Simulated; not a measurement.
```yaml
crystal:
  lattice:
    - [5.69676, 0.00000, 0.00000]
    - [0.00000, 3.40538, 0.00000]
    - [0.00000, 0.00000, 6.63972]
  atoms:
    - { symbol: Zr, position: [0.75326, 0.25000, 0.11103] }
    - { symbol: Zr, position: [0.24674, 0.75000, 0.88897] }
    - { symbol: Zr, position: [0.25326, 0.25000, 0.38897] }
    - { symbol: Zr, position: [0.74674, 0.75000, 0.61103] }
    - { symbol: O, position: [0.97570, 0.75000, 0.33886] }
    - { symbol: O, position: [0.02430, 0.25000, 0.66114] }
    - { symbol: O, position: [0.47570, 0.75000, 0.16114] }
    - { symbol: O, position: [0.52430, 0.25000, 0.83886] }
    - { symbol: O, position: [0.85995, 0.75000, 0.95182] }
    - { symbol: O, position: [0.14005, 0.25000, 0.04818] }
    - { symbol: O, position: [0.35995, 0.75000, 0.54818] }
    - { symbol: O, position: [0.64005, 0.25000, 0.45182] }
```

Space group Pnma; a point of a scan over the structure, not its minimum; a structure from a database of computed crystals, not necessarily the ambient phase; changed on purpose from its base cell (shift of O9 along [0 0 1], its symmetry partners moved alike: +0.171 A in the relaxed cell; volume per atom at fixed shape 10.7340); not relaxed (largest force 1.9 eV/Å); computed pressure about −15 GPa in this cell; PAW files of the earlier set (soft_1).

These are results of DFT PBEsol, scalar-relativistic, plane waves, PAW, not measurements.

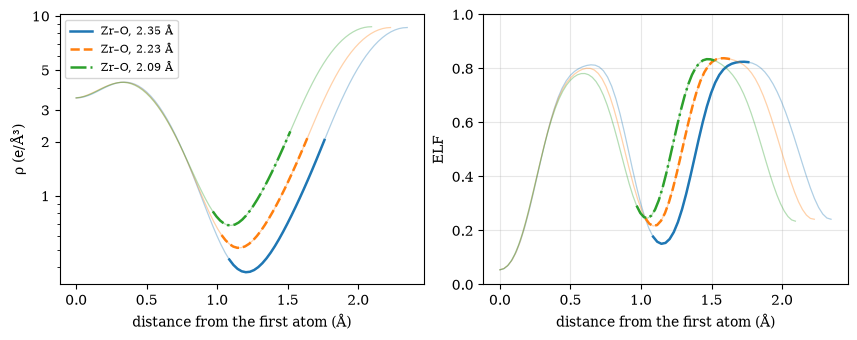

ZrO2. Valence pseudo-density and electron localisation function along straight lines between neighbouring atoms. Thin, pale parts lie inside the atomic spheres.

In a PAW calculation such maps are meaningful between the atoms, not at the nuclei.

### What can be read from the curves?

Zr–O (2.35 Å): ρ at the midpoint is about 0.38 e/Å³; the ELF peaks at about 0.80 in the valence shell of O, 0.6 Å from its nucleus, and drops to about 0.15 between the two atoms; no localised pair shows between them.
Zr–O (2.23 Å): the density is about 0.52 e/Å³ at the midpoint; the ELF peaks at about 0.85 in the valence shell of O, 0.6 Å from its nucleus, and drops to about 0.20 between the two atoms: no shared electron pair shows on this line.
Zr–O (2.09 Å): ρ is about 0.7 e/Å³ halfway; the ELF peaks at about 0.85 in the valence shell of O, 0.6 Å from its nucleus, and drops to about 0.25 between the two atoms; no localised pair shows between them.

Timing: a run of the PBEsol single point behind this (12 atoms in its input) took 20 s (wall time) on 4 threads of Arm Neoverse N1, with a peak memory of 0.74 GiB. Command: `dft run input.yaml --threads 4 --pin off --max-ram 8192MiB --backend cpu --events-out ev --progress --plain --runs-dir out`. The host was shared, so the time is rough. The program was a development build.
